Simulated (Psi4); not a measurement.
**P2 (SMILES P#P) at wB97X-V/def2-TZVPPD**

Aim: the vertical ionisation energy of P2 at wB97X-V/def2-TZVPPD, from 2 runs. 

Program for the calculation: Psi4 1.11.

**Experimental background.**

From NIST CCCBDB, for the gas: vertical ionisation energy 10.62 eV.

How close the calculation comes is told below.

## 1. The system as given

The species is P2 (2 atoms), meant as a singlet with charge 0. SMILES: `P#P`. The bond length is the measured one.

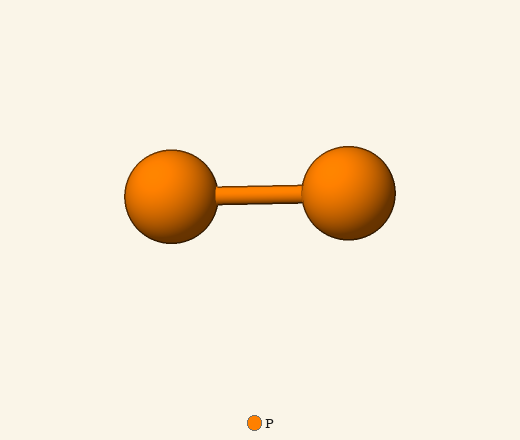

Viewed from a chosen angle; phosphorus orange.

## 2. A single-point energy at wB97X-V/def2-TZVPPD

calc.py

```python
import psi4

psi4.set_memory(1600000000)
psi4.set_num_threads(1)
psi4.set_output_file('p2.out', False)

mol = psi4.geometry("""
0 1
P      0.000000     0.000000     0.000000
P      0.000000     0.000000     1.893400
symmetry c1
no_reorient
no_com
""")

psi4.set_options({
    'basis': 'def2-TZVPPD',
    'reference': 'rks',
    'puream': True,
    'e_convergence': 1e-09,
    'd_convergence': 1e-08,
    'scf_type': 'pk',
    'dft_radial_points': 99,
    'dft_spherical_points': 590,
})

e = psi4.energy('WB97X-V')
print(f'total energy {e:.8f} hartree = {e * 27.211386:.5f} eV')
```

Started as:

```
$ python calc.py
```

p2.out:

```text
Psi4 1.11 release

   => Loading Basis Set <=

    Name: DEF2-TZVPPD
    Role: ORBITAL
    Keyword: BASIS

         ---------------------------------------------------------
                                   SCF
                              RKS Reference
                        1 Threads,   1525 MiB Core
         ---------------------------------------------------------

  ==> Geometry <==

    Molecular point group: c1
    Full point group: C_inf_v

    Geometry (in Angstrom), charge = 0, multiplicity = 1:

       Center              X                  Y                   Z               Mass
    ------------   -----------------  -----------------  -----------------  -----------------
         P            0.000000000000     0.000000000000     0.000000000000    30.973761998420
         P            0.000000000000     0.000000000000     1.893400000000    30.973761998420

  Running in c1 symmetry.

  Rotational constants: A = ************  B =      0.15182  C =      0.15182 [cm^-1]
  Rotational constants: A = ************  B =   4551.33179  C =   4551.33179 [MHz]
  Nuclear repulsion =   62.884162036944126

  Charge       = 0
  Multiplicity = 1
  Electrons    = 30
  Nalpha       = 15
  Nbeta        = 15

  ==> Algorithm <==

  SCF Algorithm Type is PK.
  DIIS enabled.
  MOM disabled.
  Fractional occupation disabled.
  Guess Type is SAD.
  Energy threshold   = 1.00e-09
  Density threshold  = 1.00e-08
  Integral threshold = 1.00e-12

  ==> Primary Basis <==

  Basis Set: DEF2-TZVPPD
    Blend: DEF2-TZVPPD
    Number of shells: 32
    Number of basis functions: 96
    Number of Cartesian functions: 110
    Spherical Harmonics?: true
    Max angular momentum: 3

  ==> DFT Potential <==

   => LibXC <=

    Version 7.1.2

   => Composite Functional: WB97X-V <=

    wB97X-V Hyb-GGA Exchange-Correlation Functional

    Deriv               =              1
    GGA                 =           TRUE
    Meta                =          FALSE

    Exchange Hybrid     =           TRUE
    MP2 Hybrid          =          FALSE

   => Exchange-Correlation Functionals <=

    1.0000   wB97X-V range-separated functional

   => Exact (HF) Exchange <=

    0.8330            HF,LR [omega = 0.3000]
    0.1670               HF

   => LibXC Density Thresholds  <==

    XC_HYB_GGA_XC_WB97X_V:  1.00E-14

   => VV10 Non-Local Parameters <=

    VV10 B              =     6.0000E+00
    VV10 C              =     1.0000E-02

   => Molecular Quadrature <=

    Radial Scheme          =       TREUTLER
    Pruning Scheme         =           NONE
    Nuclear Scheme         =       TREUTLER

    Blocking Scheme        =         OCTREE
    BS radius alpha        =              1
    Pruning alpha          =              1
    Radial Points          =             99
    Spherical Points       =            590
    Total Points           =         111250
    Total Blocks           =            966
    Max Points             =            254
    Max Functions          =             95
    Weights Tolerance      =       1.00E-15

  ==> Integral Setup <==

  Using in-core PK algorithm.
   Calculation information:
      Number of atoms:                   2
      Number of AO shells:              32
      Number of primitives:             58
      Number of atomic orbitals:       110
      Number of basis functions:        96

      Integral cutoff                 1.00e-12
      Number of threads:                 1

  Performing in-core PK
  Using 32524488 doubles for integral storage.
  We computed 133562 shell quartets total.
  Whereas there are 139656 unique shell quartets.

  Computing range-separated integrals for PK
  We computed 133562 wK shell quartets total.
  Whereas there are 139656 wK unique shell quartets.

  ==> DiskJK: Disk-Based J/K Matrices <==

    J tasked:                  Yes
    K tasked:                  Yes
    wK tasked:                 Yes
    Omega:               3.000E-01
    Memory [MiB]:              885
    Schwarz Cutoff:          1E-12

  Cached 100.0% of DFT collocation blocks in 0.253 [GiB].

  Minimum eigenvalue in the overlap matrix is 4.5879460281E-04.
  Reciprocal condition number of the overlap matrix is 9.4018560228E-05.
    Using symmetric orthogonalization.

  ==> Pre-Iterations <==

  SCF Guess: Superposition of Atomic Densities via on-the-fly atomic UHF (no occupation information).

   -------------------------
    Irrep   Nso     Nmo
   -------------------------
     A         96      96
   -------------------------
    Total      96      96
   -------------------------

  ==> Iterations <==

                        Total Energy        Delta E     RMS |[F,P]|

   @RKS iter SAD:  -682.01285043778978   -6.82013e+02   0.00000e+00
   @RKS iter   1:  -682.56708549100063   -5.54235e-01   3.97548e-03 DIIS/ADIIS
   @RKS iter   2:  -682.58638514005486   -1.92996e-02   1.71411e-03 DIIS/ADIIS
   @RKS iter   3:  -682.59061269699043   -4.22756e-03   1.02270e-04 DIIS/ADIIS
   @RKS iter   4:  -682.59065186073872   -3.91637e-05   2.07909e-05 DIIS
   @RKS iter   5:  -682.59065701035820   -5.14962e-06   4.86943e-06 DIIS
   @RKS iter   6:  -682.59065734062654   -3.30268e-07   8.41570e-07 DIIS
   @RKS iter   7:  -682.59065735142110   -1.07946e-08   1.93891e-07 DIIS
   @RKS iter   8:  -682.59065735194508   -5.23983e-10   2.54719e-08 DIIS
   @RKS iter   9:  -682.59065735195895   -1.38698e-11   2.81556e-09 DIIS
  Energy and wave function converged.

  ==> Post-Iterations <==

   Electrons on quadrature grid:
      Ntotal   =   30.0000001708 ; deviation = 1.708e-07

    Orbital Energies [Eh]
    ---------------------

    Doubly Occupied:

       1A    -77.096751     2A    -77.096717     3A     -6.678139
       4A     -6.677646     5A     -4.831409     6A     -4.831409
       7A     -4.831214     8A     -4.831214     9A     -4.827514
      10A     -4.825340    11A     -0.808458    12A     -0.572323
      13A     -0.391904    14A     -0.376417    15A     -0.376417

    Virtual:

      16A     -0.019835    17A     -0.019835    18A      0.085045
      19A      0.092208    20A      0.156011    21A      0.156011
      22A      0.167377    23A      0.184051    24A      0.200275
      25A      0.200275    26A      0.222426    27A      0.222426
      28A      0.253526    29A      0.253527    30A      0.286388
      31A      0.316468    32A      0.316468    33A      0.400972
      34A      0.449066    35A      0.449066    36A      0.459156
      37A      0.459156    38A      0.465082    39A      0.534131
      40A      0.534131    41A      0.560951    42A      0.566300
      43A      0.566300    44A      0.687201    45A      0.687201
      46A      0.702087    47A      0.831414    48A      0.994475
      49A      1.274542    50A      1.296139    51A      1.296140
      52A      1.324983    53A      1.324983    54A      1.379718
      55A      1.379718    56A      1.419019    57A      1.419021
      58A      1.434255    59A      1.434255    60A      1.458047
      61A      1.458049    62A      1.509717    63A      1.509717
      64A      1.543889    65A      1.562728    66A      1.562728
      67A      1.611228    68A      1.663142    69A      1.663142
      70A      1.752940    71A      1.752940    72A      1.783503
      73A      1.783506    74A      1.873514    75A      2.287712
      76A      2.287712    77A      2.347458    78A      2.470187
      79A      5.718409    80A      5.787672    81A      5.787672
      82A      5.788748    83A      5.788749    84A      5.821154
      85A      5.821156    86A      5.892170    87A      5.892170
      88A      6.233706    89A      7.300925    90A      7.300925
      91A      7.492661    92A      7.492661    93A      7.566040
      94A      7.816671    95A     13.293636    96A     14.868942

    Final Occupation by Irrep:
              A
    DOCC [    15 ]
    NA   [    15 ]
    NB   [    15 ]

  @RKS Final Energy:  -682.59065735195895

   => Energetics <=

    Nuclear Repulsion Energy =             62.8841620369441259
    One-Electron Energy =               -1069.0360119629406199
    Two-Electron Energy =                 358.3540373937583468
    DFT Exchange-Correlation Energy =     -34.9182835465976282
    Empirical Dispersion Energy =           0.0000000000000000
    VV10 Nonlocal Energy =                  0.1254387268768001
    Total Energy =                       -682.5906573519589529

Computation Completed

Properties will be evaluated at   0.000000,   0.000000,   0.000000 [a0]

Properties computed using the SCF density matrix

 Multipole Moments:

 ------------------------------------------------------------------------------------
     Multipole            Electronic (a.u.)      Nuclear  (a.u.)        Total (a.u.)
 ------------------------------------------------------------------------------------

 L = 1.  Multiply by 2.5417464519 to convert [e a0] to [Debye]
 Dipole X            :         -0.0000000            0.0000000           -0.0000000
 Dipole Y            :          0.0000000            0.0000000            0.0000000
 Dipole Z            :        -53.6701117           53.6701117            0.0000000
 Magnitude           :                                                    0.0000000

 ------------------------------------------------------------------------------------

	total time  =         12 seconds =       0.20 minutes
```

On the terminal:

```text
total energy -682.59065735 hartree = -18574.23786 eV
```

It took 14 s on 1 thread of Intel Xeon at 2.80GHz (Skylake/Cascade Lake), shared host; peak memory 0.71 GiB.

(Part 1 of 2 ends here.)
